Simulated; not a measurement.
# BH₃: single-point calculation

The run: single-point calculation of BH₃ (molecule in a box, 4 atoms in the cell). Method and program: DFT PBE+D3(BJ), scalar-relativistic, plane waves, PAW, no spin polarisation.

The structure derives from an entry of the Crystallography Open Database. It belongs to a series of runs on one base structure; here: the molecular layer at its places in the relaxed adsorbed structure. Figures and captions count atoms from 1; the log counts them from 0 in places.

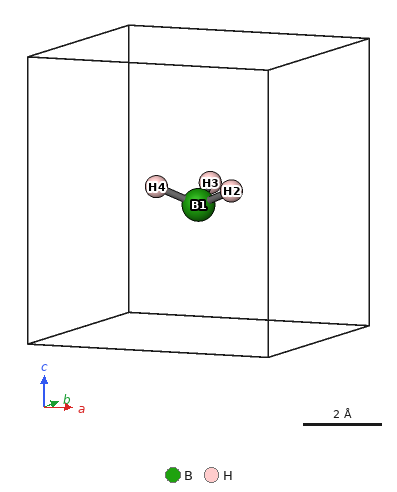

*The input geometry (ball-and-stick view of the cell of the calculation, with the vacuum cut short, seen slightly off an axis; atoms are numbered from 1 in the order of the input).*

The input
```yaml
crystal:
  lattice:
    - [6.7646985745, 0.0, 0.0]
    - [0.0, 6.7646985745, 0.0]
    - [0.0, 0.0, 22.9899642347]
  atoms:
    - { symbol: B, position: [0.5001530144, 0.4996555588, 0.6168689591] }
    - { symbol: H, position: [0.6609394671, 0.4421280394, 0.6373031861] }
    - { symbol: H, position: [0.4769406998, 0.6713034551, 0.6357478444] }
    - { symbol: H, position: [0.368386494, 0.3967666327, 0.6393705184] }
basis:
  ecutwfc: 420
kpoints:
  mp_grid: { grid: [2, 2, 1] }
hamiltonian:
  xc: pbe
  dispersion: d3bj
scf:
  occupations: { method: gaussian, width: 0.05 }
output:
  forces: true
  eigenvalues: true
  write_density: true
  volumetric_format: npy
efield:
  axis: 3
  dipole_correction: true
  ramp_width: 0.04
```

Run on 4 threads of Arm Neoverse V1, 24 GiB of memory available, shared host.

Run as:
```bash
dft run input.yaml --threads 4 --pin off --max-ram 10240MiB --backend cpu --events-out ev --progress --plain --runs-dir out
```

Log
```
Engine: dft, aarch64-unknown-linux-gnu
Pseudopotentials: kind: paw
Pseudopotential: B, paw, valence charge 3, recommended cutoff 420 eV (normal), B.paw
Pseudopotential: H, paw, valence charge 1, recommended cutoff 420 eV (normal), H.paw
Functional definition: PBE
  parameter kappa = 0.804
  parameter beta = 0.06672455060314922
  exchange = pbe_x(kappa = kappa, mu = beta*pi^2/3)
  correlation = pbe_c(beta = beta)
Crystal: 4 atoms, lattice volume = 1052.047 Å³
Basis set: ecut = 420 eV, 20501 PW (Γ), exchange–correlation on 96×96×320 points (8 copies of the dense FFT grid, shifted against one another)
Bands: 7, of which v1, the nominal top of the filled ones, is band 3 counted from 1 (2 counted from 0)
Symmetry: 1 space group operations
Space group: P1 (ITA 1), of the structure as read, at distance tolerance 1.0e-4 Å
k-points: 4
Non-local potential: B, projectors of the file, l = 0: 2, l = 1: 2, l = 2: 1
Non-local potential: H, projectors of the file, l = 0: 2, l = 1: 1
PAW form: soft (Blöchl's): semilocal exchange-correlation on the pseudo side does not see the compensation charge
PAW one-centre angular grid: B, 110 points (default); XC on 64 Gauss nodes
PAW one-centre angular grid: H, 110 points (default); XC on 64 Gauss nodes
Initial density: superposition of atomic densities (neutral atoms: chi_scale 0, normalization atom), corrected by the library's trained network
Initial wavefunctions: pseudopotential atomic-orbital guess
Functional: x = pbe(κ = 0.804, μ = 0.2195149727645171), c = pbe(β = 0.06672455060314922)
SCF iter   1: F=—  HF=-201.286117 eV  |F-HF|=—  |Δ(HF+E_count)|=         —  Δρ=2.85e-3  dr2=1.24e-1  ethr=1.77e-3  p=-0.104 e·Å  D=-1.79e-2 V/Å  ΔV_dip=0.41 eV  dr2_dipole=1.32e-3  V_vac-E_F(+/−)=6.08/5.66 eV  ⟨swp⟩=6.2  Hψ=274  notcnv=0
efield: sawtooth ramp at fractional position 0.1081 (placed from the atoms, in the widest stretch of the axis that holds none; the zero of the levels goes with the place), width 0.0400; the density the first Hamiltonian is built on has a dipole p = -0.104 e·Å; the dipole correction subtracts the counter field D = -1.79e-2 V/Å, which shifts the + side's vacuum level by +0.41 eV against the − side's; the planar-averaged density in the ramp window peaks in size at 4.4e-7 e/Å³
preconditioner: auto → Resta (q_TF=auto, 1.153 Å⁻¹)  ε∞=1.1  [insulator: Δε(μ)=3.771 eV  Ē_g=8.638 eV  σ=0.050 eV  W_gap=1.00  n_scr=28 (ndim 8)  ℏωp=2.8 eV  f_vac=0.902  D(μ)=0.00/eV (n_scr^D=0)  ε∞_Penn≈1.1  vacuum switching on, ρ_ref=5.4e-3 e/Å³]
SCF iter   2: F=—  HF=-201.286066 eV  |F-HF|=—  |Δ(HF+E_count)|=   5.11e-5  Δρ=1.42e-3  dr2=1.84e-2  ethr=1.77e-3  p=-0.164 e·Å  D=-2.82e-2 V/Å  ΔV_dip=0.65 eV  dr2_dipole=1.62e-7  V_vac-E_F(+/−)=6.28/5.64 eV  ⟨swp⟩=2.2  Hψ=86  notcnv=0
SCF iter   3: F=—  HF=-201.299970 eV  |F-HF|=—  |Δ(HF+E_count)|=   1.39e-2  Δρ=4.17e-4  dr2=2.23e-3  ethr=3.07e-4  p=-0.162 e·Å  D=-2.79e-2 V/Å  ΔV_dip=0.64 eV  dr2_dipole=1.69e-5  V_vac-E_F(+/−)=6.22/5.58 eV  ⟨swp⟩=5.5  Hψ=95  notcnv=0
SCF iter   4: F=—  HF=-201.302013 eV  |F-HF|=—  |Δ(HF+E_count)|=   2.04e-3  Δρ=4.16e-5  dr2=1.73e-5  ethr=3.72e-5  p=-0.171 e·Å  D=-2.93e-2 V/Å  ΔV_dip=0.67 eV  dr2_dipole=2.44e-7  V_vac-E_F(+/−)=6.23/5.56 eV  ⟨swp⟩=5.0  Hψ=72  notcnv=0
SCF iter   5: F=—  HF=-201.302037 eV  |F-HF|=—  |Δ(HF+E_count)|=   2.40e-5  Δρ=9.33e-6  dr2=1.79e-6  ethr=2.88e-7  p=-0.172 e·Å  D=-2.96e-2 V/Å  ΔV_dip=0.68 eV  dr2_dipole=6.13e-8  V_vac-E_F(+/−)=6.24/5.56 eV  ⟨swp⟩=2.8  Hψ=75  notcnv=0  defer=1
SCF iter   6: F=—  HF=-201.302037 eV  |F-HF|=—  |Δ(HF+E_count)|=   3.07e-7  Δρ=3.05e-6  dr2=1.40e-7  ethr=2.99e-8  p=-0.172 e·Å  D=-2.95e-2 V/Å  ΔV_dip=0.68 eV  dr2_dipole=3.19e-9  V_vac-E_F(+/−)=6.24/5.56 eV  ⟨swp⟩=2.0  Hψ=36  notcnv=0
SCF iter   7: F=-201.302037 eV  HF=-201.302037 eV  |F-HF|=6.31e-9  |Δ(HF+E_count)|=   7.03e-8  Δρ=6.56e-7  dr2=9.15e-9  ethr=1.67e-9  p=-0.171 e·Å  D=-2.95e-2 V/Å  ΔV_dip=0.68 eV  dr2_dipole=2.52e-10  V_vac-E_F(+/−)=6.24/5.56 eV  ⟨swp⟩=13.8  Hψ=241  notcnv=0
SCF 1 converged in 7 iterations: F = -201.302037 eV  dr2 = 9.15e-9
  greatest PAW one-centre occupation: 0.539 electrons in one spin orbital (limit 2), on the B atom at site 0 (counted from 0), in its partial waves of l = 0
```

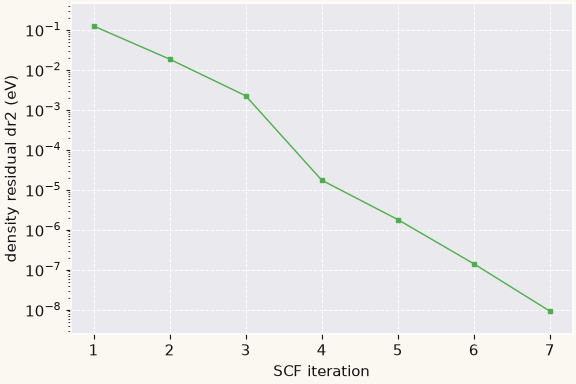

*Convergence of the self-consistent field: density residual dr2 against the SCF iteration.*

The residual falls at every step.

```
SCF converged after 7 iterations
Free energy (F): -201.302037 eV
Harris-Foulkes:  -201.302037 eV  (|F-HF|=6.31e-9)
Internal energy: -201.302037 eV  (E = F + TS)
E sigma→0 (E₀):  -201.302037 eV
Fermi energy:    -5.779295 eV
Dipole field:    D = -0.029486 V/Å  (p = -0.171432 e·Å, saw-weighted, corrected)
Work function:   Φ+ = 6.2362 eV   Φ− = 5.5583 eV
Levels:          The Fermi level and band energies are counted from a zero that moves with the ramp; work functions are not
--- Per-component energies (eV) ---
  E_band       = -55.272990
  E_kinetic    = 83.605052
  E_local      = -478.500471  (includes V_loc(G=0)·N_el)
  E_nonlocal   = 17.129241
  E_hartree    = 197.905405
  E_xc         = -56.040589
  E_vxc        = -68.629684  (∫ρ·V_xc dr)
  E_paw        = -80.173160  (= ΣΔE_a)
  E_vpaw       = -4.685641  (= ΣTr[D̂ρ^β])
  E_aug_tail   = -0.003773  (compensation charges beyond the density's cutoff)
  E_efield     = 0.002527  (sawtooth field / dipole correction)
  E_vefield    = 0.001198  (∫n·V_field dr)
  E_ewald      = 114.799356
  E_disp       = -0.025624  (pairwise vdW)
  E_smearing   = -0.000000  (= −TS)
  E_closure    = -0.000000  (closes the sum)
  Σ components = -201.302037   (vs F -201.302037, Δ=0.00e0)
--- Forces (eV/Å), atoms counted from 1 ---
  atom   1  B      0.17463500     0.33814884     5.45585787
  atom   2  H     -0.15017513    -0.08241576    -1.81946665
  atom   3  H     -0.04975083    -0.21120659    -1.82783832
  atom   4  H      0.02529364    -0.04452093    -1.80822039
  max |Σ_I F_I| component: 3.33e-4 eV/Å
--- Band table (eV) ---
  k-point 0: bands = ["-12.3140", "-7.6891", "-7.6147", "-3.9440", "-0.5244", "0.0086", "0.3720"]
  k-point 1: bands = ["-12.3110", "-7.6959", "-7.6298", "-3.9303", "0.2813", "0.3151", "0.8046"]
  k-point 2: bands = ["-12.3109", "-7.7098", "-7.6160", "-3.9298", "0.2841", "0.3141", "0.8104"]
  k-point 3: bands = ["-12.3080", "-7.7126", "-7.6340", "-3.9178", "0.8397", "1.0194", "1.0250"]
```

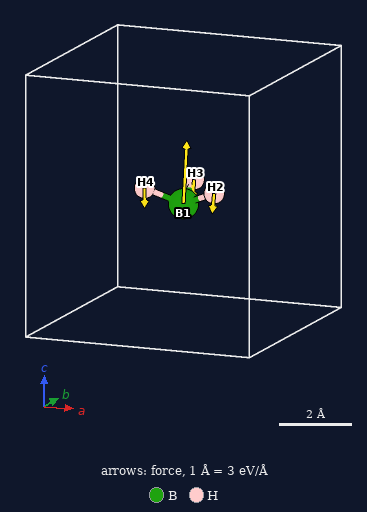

*Forces on the atoms as yellow arrows (ball-and-stick view of the cell of the calculation, with the vacuum cut short, seen slightly off an axis; atoms are numbered from 1 in the order of the input).*

The largest act on B1 (5.47 eV/Å); H3 (1.84 eV/Å); H2 (1.83 eV/Å); H4 (1.81 eV/Å). The geometry is not a stationary point of this energy.

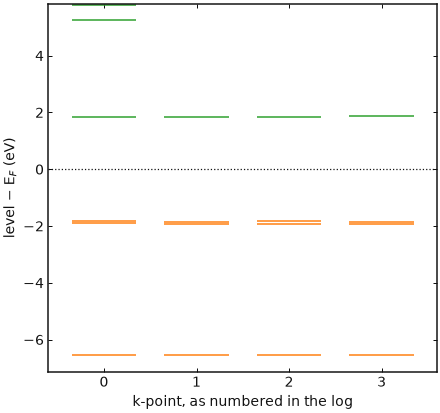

*Kohn–Sham levels near the Fermi level (dotted) at the few k-points that the log prints; levels within 0.02 eV of each other stand side by side.*

Among these points the highest filled and lowest empty levels are 3.67 eV apart, which is the gap on the mesh.

Key numbers

| quantity | value |
| --- | --- |
| outcome | converged |
| electrons treated | 6 |
| free energy | −201.3020 eV |
| Fermi energy | −5.779 eV |
| gap on the k-point mesh | 3.67 eV |
| largest force (length of the vector) | 5.469 eV/Å |
| wall time | 1.5 s (CPU time 5.2 s) |
| peak memory | 0.78 GiB |
